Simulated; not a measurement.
**Ti10O19F (charge −1): single-point calculation**

- system: Ti10O19F (defect cell, 30 atoms in the cell, total charge −1)
- method: DFT, PBE, plane waves, PAW, Ueff = 4 eV on Ti d, no spin polarisation

The structure derives from a Materials Project entry.

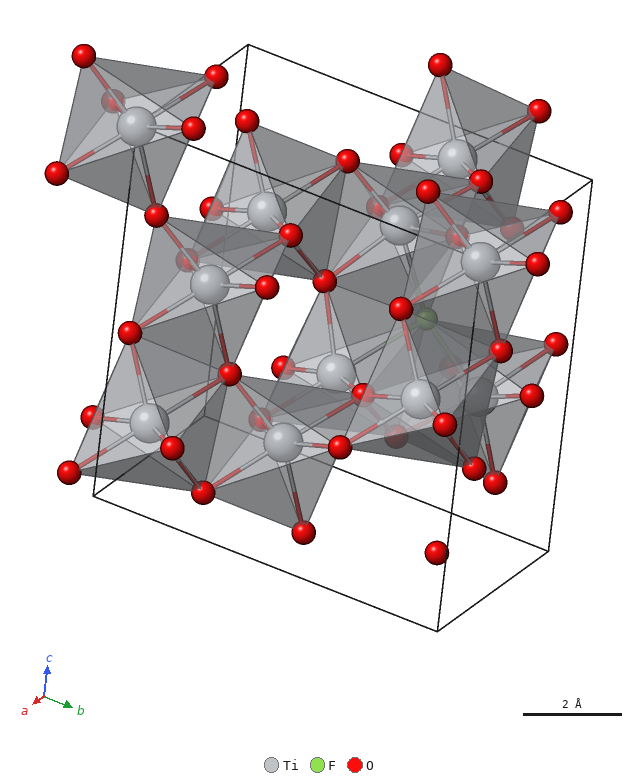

The input geometry (polyhedral view of the cell of the calculation, seen slightly off an axis; polyhedra are completed across the faces of the cell). An atom can appear more than once, as a periodic image.

### The input
```yaml
crystal:
  lattice:
    - [1.9090004054, 5.7270012161, -4.8875562197]
    - [-5.7270012161, 1.9090004054, 4.8875562197]
    - [5.7270012161, -1.9090004054, 4.8875562197]
  atoms:
    - { symbol: Ti, position: [0.9923481367, -0.0032434273, -0.0070569718] }
    - { symbol: Ti, position: [0.1933519813, 0.8101883946, 0.3889590906] }
    - { symbol: Ti, position: [0.6077786964, 0.3997356165, 0.2053534002] }
    - { symbol: Ti, position: [0.4067266675, 0.59477144, 0.817736373] }
    - { symbol: Ti, position: [0.8000351031, 0.1981072369, 0.5989641054] }
    - { symbol: Ti, position: [0.3000828411, 0.4373372047, 0.3381498511] }
    - { symbol: Ti, position: [0.5013384053, 0.2486518089, 0.748926363] }
    - { symbol: Ti, position: [0.9008999397, 0.8487506706, 0.5495347624] }
    - { symbol: Ti, position: [0.6992236539, 0.0477463876, 0.1488091372] }
    - { symbol: Ti, position: [0.0988424815, 0.6467790215, 0.9482249994] }
    - { symbol: F, position: [0.3000414331, 0.6693432995, 0.5701603967] }
    - { symbol: O, position: [0.5035287648, 0.4563299606, 0.9611868618] }
    - { symbol: O, position: [0.8989058011, 0.0549967086, 0.7541303897] }
    - { symbol: O, position: [0.7012866533, 0.2544583763, 0.3571091063] }
    - { symbol: O, position: [0.0965711934, 0.8568751531, 0.1538367116] }
    - { symbol: O, position: [0.9979726148, 0.2036508923, 0.2032156099] }
    - { symbol: O, position: [0.1989100427, 0.0091208189, 0.6038851908] }
    - { symbol: O, position: [0.6022626687, 0.6045021374, 0.4066449972] }
    - { symbol: O, position: [0.4011436605, 0.8041191102, 0.0110817026] }
    - { symbol: O, position: [0.800005596, 0.4060947621, 0.807026404] }
    - { symbol: O, position: [0.3001308265, 0.2423711615, 0.1431900692] }
    - { symbol: O, position: [0.4992081352, 0.0438712107, 0.5427257819] }
    - { symbol: O, position: [0.903708689, 0.6422078711, 0.3449222233] }
    - { symbol: O, position: [0.6964608341, 0.8404006409, 0.9394352386] }
    - { symbol: O, position: [0.1007426758, 0.4425850787, 0.7454469451] }
    - { symbol: O, position: [0.3970090323, 0.4022465881, 0.5948888862] }
    - { symbol: O, position: [0.5973575028, 0.1907170389, 0.9921396878] }
    - { symbol: O, position: [0.0028795514, 0.7940260616, 0.7943913045] }
    - { symbol: O, position: [0.8000219363, 0.9922991143, 0.393236906] }
    - { symbol: O, position: [0.2031297926, 0.5971763394, 0.2061802823] }
  host:
    lattice:
      - [-1.9090004054, 1.9090004054, 4.8875562197]
      - [1.9090004054, -1.9090004054, 4.8875562197]
      - [1.9090004054, 1.9090004054, -4.8875562197]
    atoms:
      - { symbol: Ti, position: [0.0, 0.0, 0.0] }
      - { symbol: Ti, position: [0.75, 0.25, 0.5] }
      - { symbol: O, position: [0.9552981781, 0.4552981781, 0.5] }
      - { symbol: O, position: [0.2052981781, 0.2052981781, 0.0] }
      - { symbol: O, position: [0.5447018219, 0.0447018219, 0.5] }
      - { symbol: O, position: [0.7947018219, 0.7947018219, 0.0] }
total_charge: -1
basis:
  ecutwfc: 420
  xc_grid: 2
kpoints:
  mp_grid: { grid: [1, 1, 1], shift: [0.5, 0.5, 0.5] }
hamiltonian:
  xc: pbe
  hubbard: { sites: [{ species: Ti, l: d, u_eff: 4.0 }] }
scf:
  occupations: { method: gaussian, width: 0.01 }
output:
  forces: true
  eigenvalues: true
```

Command:
```bash
dft run input.yaml --threads 4 --pin off --max-ram 10240MiB --backend cpu --events-out ev --progress --plain --runs-dir out
```

### What the program printed
```
Ti: projections on atomic orbitals take those of the free atom [Ne] 3s2 3p6 3d2 4s2, of charge +0.00 (hamiltonian.pseudopotentials.projection_atoms); the dataset's partial waves leave at most 4.1e-7 of an orbital's norm unspanned inside its sphere
F: projections on atomic orbitals take those of the free atom [He] 2s2 2p5, of charge +0.00 (hamiltonian.pseudopotentials.projection_atoms); the dataset's partial waves leave at most 1.6e-8 of an orbital's norm unspanned inside its sphere
O: projections on atomic orbitals take those of the free atom [He] 2s2 2p4, of charge +0.00 (hamiltonian.pseudopotentials.projection_atoms); the dataset's partial waves leave at most 1.9e-8 of an orbital's norm unspanned inside its sphere
Engine: dft, x86_64-unknown-linux-gnu
Pseudopotentials: kind: paw
Pseudopotential: Ti, paw, valence charge 12, recommended cutoff 420 eV (normal), Ti.paw
Pseudopotential: F, paw, valence charge 7, recommended cutoff 420 eV (normal), F.paw
Pseudopotential: O, paw, valence charge 6, recommended cutoff 420 eV (normal), O.paw
Functional definition: PBE
  parameter kappa = 0.804
  parameter beta = 0.06672455060314922
  exchange = pbe_x(kappa = kappa, mu = beta*pi^2/3)
  correlation = pbe_c(beta = beta)
Crystal: 30 atoms, lattice volume = 356.233 Å³
Basis set: ecut = 420 eV, 6909 PW (Γ), exchange–correlation on 108×108×108 points (8 copies of the dense FFT grid, shifted against one another)
Bands: 151, of which v1, the nominal top of the filled ones, is band 121 counted from 1 (120 counted from 0)
Symmetry: 1 space group operations
Space group: P1 (ITA 1), of the structure as read, at distance tolerance 7.1e-5 Å
k-points: 1
Non-local potential: Ti, projectors of the file, l = 0: 3, l = 1: 2, l = 2: 3, l = 3: 1
Non-local potential: F, projectors of the file, l = 0: 2, l = 1: 2, l = 2: 1
Non-local potential: O, projectors of the file, l = 0: 2, l = 1: 2, l = 2: 1
PAW form: soft (Blöchl's): semilocal exchange-correlation on the pseudo side does not see the compensation charge
PAW one-centre angular grid: Ti, 590 points (default); XC on 64 Gauss nodes
PAW one-centre angular grid: F, 110 points (default); XC on 64 Gauss nodes
PAW one-centre angular grid: O, 110 points (default); XC on 64 Gauss nodes
Initial density: superposition of atomic densities (chi_scale 0.1, normalization cell, long waves of neutral atoms scaled as one to the charged cell's electrons under a Hubbard term (reshape's long-wave potential 0.19 eV rms, cloud 2.26 Å wide))
Initial wavefunctions: pseudopotential atomic-orbital guess
Functional: x = pbe(κ = 0.804, μ = 0.2195149727645171), c = pbe(β = 0.06672455060314922)
SCF iter   1: F=—  HF=-36593.611416 eV  |F-HF|=—  |Δ(HF+E_count)|=         —  Δρ=1.18e-1  dr2=5.88e1  ethr=3.10e-3  ⟨swp⟩=5.0  Hψ=538  notcnv=0  defer=6
preconditioner: auto → Resta (q_TF=auto, 2.558 Å⁻¹)  ε∞=6.7  [insulator: Δε(μ)=0.108 eV  Ē_g=10.504 eV  σ=0.010 eV  W_gap=1.00  n_scr=102 (ndim 8)  ℏωp=25.0 eV  f_vac=0.001  D(μ)=0.00/eV (n_scr^D=0)  ε∞_Penn≈6.7]
SCF iter   2: F=—  HF=-36586.667578 eV  |F-HF|=—  |Δ(HF+E_count)|=    6.94e0  Δρ=7.35e-2  dr2=1.66e1  ethr=3.10e-3  ⟨swp⟩=3.0  Hψ=346  notcnv=0  defer=25
SCF iter   3: F=—  HF=-36585.331371 eV  |F-HF|=—  |Δ(HF+E_count)|=    1.34e0  Δρ=3.92e-2  dr2=6.78e0  ethr=3.10e-3  ⟨swp⟩=3.0  Hψ=272  notcnv=0  defer=21
SCF iter   4: F=—  HF=-36585.018474 eV  |F-HF|=—  |Δ(HF+E_count)|=   3.13e-1  Δρ=3.14e-2  dr2=4.97e0  ethr=2.80e-3  ⟨swp⟩=2.0  Hψ=264  notcnv=0  defer=21
SCF iter   5: F=—  HF=-36584.909970 eV  |F-HF|=—  |Δ(HF+E_count)|=   1.09e-1  Δρ=1.26e-2  dr2=9.05e-1  ethr=2.05e-3  ⟨swp⟩=3.0  Hψ=322  notcnv=0  defer=21
SCF iter   6: F=—  HF=-36584.862345 eV  |F-HF|=—  |Δ(HF+E_count)|=   4.76e-2  Δρ=1.07e-2  dr2=7.15e-1  ethr=3.74e-4  ⟨swp⟩=3.0  Hψ=148  notcnv=0  defer=21
SCF iter   7: F=—  HF=-36584.895767 eV  |F-HF|=—  |Δ(HF+E_count)|=   3.34e-2  Δρ=1.81e-2  dr2=1.87e0  ethr=2.95e-4  ⟨swp⟩=2.0  Hψ=244  notcnv=0  defer=21  recentre
SCF iter   8: F=—  HF=-36584.866978 eV  |F-HF|=—  |Δ(HF+E_count)|=   2.88e-2  Δρ=4.68e-3  dr2=1.35e-1  ethr=2.95e-4  ⟨swp⟩=3.0  Hψ=148  notcnv=0  defer=21
SCF iter   9: F=—  HF=-36584.875451 eV  |F-HF|=—  |Δ(HF+E_count)|=   8.47e-3  Δρ=2.28e-3  dr2=2.75e-2  ethr=5.60e-5  ⟨swp⟩=3.0  Hψ=228  notcnv=0  defer=21
SCF iter  10: F=—  HF=-36584.876859 eV  |F-HF|=—  |Δ(HF+E_count)|=   1.41e-3  Δρ=6.65e-4  dr2=1.98e-3  ethr=1.13e-5  ⟨swp⟩=2.0  Hψ=182  notcnv=0  defer=21
SCF iter  11: F=—  HF=-36584.877424 eV  |F-HF|=—  |Δ(HF+E_count)|=   5.65e-4  Δρ=9.42e-4  dr2=4.97e-3  ethr=8.17e-7  ⟨swp⟩=2.0  Hψ=199  notcnv=0  defer=21
SCF iter  12: F=—  HF=-36584.877530 eV  |F-HF|=—  |Δ(HF+E_count)|=   1.06e-4  Δρ=4.98e-4  dr2=1.38e-3  ethr=8.17e-7  ⟨swp⟩=2.0  Hψ=137  notcnv=0  defer=21
SCF iter  13: F=—  HF=-36584.877547 eV  |F-HF|=—  |Δ(HF+E_count)|=   1.62e-5  Δρ=1.34e-4  dr2=9.55e-5  ethr=5.72e-7  ⟨swp⟩=1.0  Hψ=130  notcnv=0  defer=21
SCF iter  14: F=—  HF=-36584.877363 eV  |F-HF|=—  |Δ(HF+E_count)|=   1.84e-4  Δρ=1.15e-4  dr2=7.52e-5  ethr=3.95e-8  ⟨swp⟩=2.0  Hψ=189  notcnv=0  defer=21
SCF iter  15: F=—  HF=-36584.877365 eV  |F-HF|=—  |Δ(HF+E_count)|=   1.62e-6  Δρ=3.78e-5  dr2=7.72e-6  ethr=3.11e-8  ⟨swp⟩=1.0  Hψ=130  notcnv=0  defer=21
SCF iter  16: F=—  HF=-36584.877365 eV  |F-HF|=—  |Δ(HF+E_count)|=   2.61e-7  Δρ=2.78e-5  dr2=4.33e-6  ethr=3.19e-9  ⟨swp⟩=2.0  Hψ=189  notcnv=0  defer=21
SCF iter  17: F=—  HF=-36584.877365 eV  |F-HF|=—  |Δ(HF+E_count)|=   1.14e-7  Δρ=4.92e-6  dr2=1.32e-7  ethr=1.79e-9  ⟨swp⟩=1.0  Hψ=130  notcnv=0  defer=21
SCF iter  18: F=—  HF=-36584.877365 eV  |F-HF|=—  |Δ(HF+E_count)|=   5.36e-9  Δρ=4.70e-6  dr2=1.17e-7  ethr=4.13e-11  ⟨swp⟩=12.0  Hψ=638  notcnv=0
SCF iter  19: F=—  HF=-36584.877365 eV  |F-HF|=—  |Δ(HF+E_count)|=   5.09e-9  Δρ=4.45e-6  dr2=1.10e-7  ethr=4.85e-11  ⟨swp⟩=1.0  Hψ=130  notcnv=0
SCF iter  20: F=-36584.877365 eV  HF=-36584.877365 eV  |F-HF|=4.99e-8  |Δ(HF+E_count)|=   1.55e-9  Δρ=3.48e-6  dr2=6.64e-8  ethr=4.13e-11  ⟨swp⟩=2.0  Hψ=346  notcnv=0
SCF 1 converged in 20 iterations: F = -36584.877365 eV  dr2 = 6.64e-8
  greatest PAW one-centre occupation: 0.999 electrons in one spin orbital (limit 2), on the Ti atom at site 7 (counted from 0), in its partial waves of l = 0
```

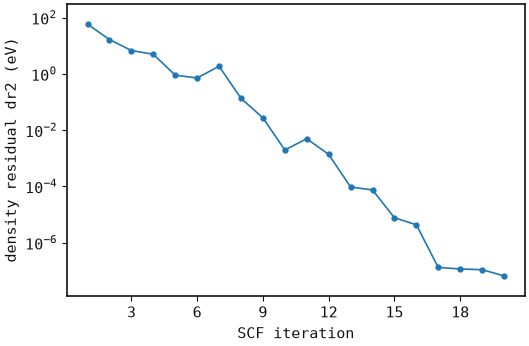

Convergence of the self-consistent field: density residual dr2 against the SCF iteration. The residual falls unevenly and jumps up by a factor of two or more 2 times on the way down.

```
SCF converged after 20 iterations
Free energy (F): -36584.877365 eV
Harris-Foulkes:  -36584.877365 eV  (|F-HF|=4.99e-8)
Internal energy: -36584.877354 eV  (E = F + TS)
E sigma→0 (E₀):  -36584.877359 eV
Entropy (-TS):   -0.000011 eV (-0.000 meV/atom)
Fermi energy:    9.952580 eV
--- Per-component energies (eV) ---
  E_band       = -2384.519404
  E_kinetic    = 6275.627373
  E_local      = -18453.169387  (includes V_loc(G=0)·N_el)
  E_nonlocal   = 1008.310675
  E_hartree    = 7153.896348
  E_xc         = -2477.674863
  E_vxc        = -3138.176959  (∫ρ·V_xc dr)
  E_hubbard    = 33.094808  (on-site DFT+U / exact-exchange correction)
  E_vhub       = 22.917431  (the Hubbard potential's part of the band-sum identity)
  E_paw        = -13652.778808  (= ΣΔE_a)
  E_vpaw       = -2407.873285  (= ΣTr[D̂ρ^β])
  E_aug_tail   = 0.050913  (compensation charges beyond the density's cutoff)
  E_ewald      = -16472.234411
  E_smearing   = -0.000011  (= −TS)
  E_closure    = -0.000000  (closes the sum)
  E_deformation_potential = -16.528703  (in the stress; not in F)
  Σ components = -36584.877365   (vs F -36584.877365, Δ=0.00e0)
--- Forces (eV/Å), atoms counted from 1 ---
  atom   1  Ti    -0.05187440     0.07796650     0.26487402
  atom   2  Ti     0.06253398     0.02323652     0.18670755
  atom   3  Ti     0.04843809    -0.07038992     0.26126798
  atom   4  Ti    -0.06111969    -0.02384141     0.17758104
  atom   5  Ti     0.00605211    -0.00426165     0.19731951
  atom   6  Ti     0.00298360     0.00023366    -0.13248902
  atom   7  Ti    -0.01455722    -0.02532857    -0.19395409
  atom   8  Ti    -0.11038158    -0.08715776    -0.24270544
  atom   9  Ti     0.10781110     0.09700852    -0.24313700
  atom  10  Ti     0.01866405     0.01312069    -0.18892431
  atom  11  F      0.00466310     0.00026506     0.03859577
  atom  12  O      0.00237318     0.05377523     0.05071906
  atom  13  O      0.11322402    -0.04972870     0.06623412
  atom  14  O     -0.11606685     0.04675420     0.06055898
  atom  15  O     -0.01446005    -0.05303670     0.04252108
  atom  16  O     -0.02391484    -0.08081324    -0.00420556
  atom  17  O      0.04572768     0.08322523     0.02456355
  atom  18  O      0.02427366     0.07016468    -0.00281757
  atom  19  O     -0.04537733    -0.07747664     0.02197069
  atom  20  O     -0.00194931     0.00772365     0.01110278
  atom  21  O      0.00089616    -0.00560048    -0.06757501
  atom  22  O     -0.01051327    -0.01834543    -0.00150801
  atom  23  O     -0.01225514     0.03340517     0.00076295
  atom  24  O      0.01383052    -0.04071542     0.00426588
  atom  25  O      0.01244178     0.03255829     0.00415399
  atom  26  O      0.07797581     0.01460543    -0.04817621
  atom  27  O     -0.09215405    -0.02521522    -0.07178313
  atom  28  O      0.09390324     0.02205309    -0.07252307
  atom  29  O     -0.00542834    -0.00015645    -0.08577870
  atom  30  O     -0.07573760    -0.01402749    -0.05765441
  max |Σ_I F_I| component: 3.26e-5 eV/Å
--- Band table (eV) ---
  k-point 0: bands = ["-50.0435", "-50.0427", "-49.9901", "-49.9866", "-49.9676", "-49.9662", "-49.9495", "-49.9347", "-49.9334", "-49.9285", "-26.5133", "-26.4831", "-26.4654", "-26.4400", "-26.3842", "-26.3479", "-26.3158", "-26.3042", "-26.2971", "-26.2966", "-26.2466", "-26.2426", "-26.1919", "-26.1913", "-26.1676", "-26.1621", "-26.1429", "-26.1423", "-26.1396", "-26.1289", "-26.1149", "-26.1096", "-26.1007", "-26.0875", "-26.0800", "-26.0740", "-26.0706", "-26.0574", "-26.0420", "-26.0347", "-15.6172", "-9.9693", "-9.9016", "-9.8893", "-9.8085", "-9.8082", "-9.5969", "-9.2061", "-9.1637", "-9.1395", "-9.0918", "-9.0697", "-9.0693", "-9.0436", "-9.0373", "-9.0259", "-8.9120", "-8.8942", "-8.8565", "-8.8491", "1.5623", "2.1102", "2.5666", "2.6433", "2.7663", "2.7834", "2.8575", "3.0508", "3.0640", "3.1172", "3.1215", "3.1477", "3.3270", "3.3571", "3.4093", "3.5018", "3.5412", "3.5435", "3.5659", "3.6080", "3.6939", "3.9440", "4.1012", "4.1729", "4.2060", "4.4171", "4.5354", "4.5560", "4.6373", "4.6399", "4.7131", "4.7147", "4.8421", "4.8424", "4.9492", "5.0081", "5.0501", "5.0730", "5.1877", "5.2118", "5.2531", "5.2920", "5.2983", "5.6732", "5.6896", "5.7363", "5.9502", "5.9592", "6.1574", "6.1904", "6.2072", "6.2310", "6.2629", "6.2825", "6.5379", "6.7348", "6.7473", "6.7679", "6.8553", "6.9145", "9.9263", "9.9789", "10.6415", "10.6916", "10.7142", "10.7282", "10.7567", "10.7909", "10.8157", "10.8381", "11.0641", "11.1216", "11.1530", "11.1567", "11.1736", "11.2889", "11.3365", "11.3517", "11.3921", "11.3933", "11.4182", "11.4636", "11.4654", "11.5344", "11.6063", "11.6944", "11.7292", "11.7818", "11.8745", "11.9083", "11.9404"]
Occupation matrices written to [file]
```

### Key numbers

```csv
quantity,value
outcome,converged
electrons treated,242
free energy,−36584.8774 eV
Fermi energy,9.953 eV
gap on the k-point mesh,0.05 eV
largest force (length of the vector),0.283 eV/Å
hardware,"4 threads of Intel Xeon @ 2.50GHz (Skylake/Cascade Lake), 64 GiB of memory available, shared host"
wall time,6.7 s (CPU time 17 s)
peak memory,0.7 GiB
```

### Notes

Settings chosen away from the usual ones: kpoints.mp_grid.grid set to [1, 1, 1] (from [2, 2, 2]). These settings are looser than, or depart from, a standard set-up, so the numbers are not reference values for this system. The cell is charged and computed with a neutralising background, so its energy and pressure depend on the cell and aren't those of a real crystal. So coarse a mesh can miss the band edges, so the true gap of this method can be much smaller, or zero.
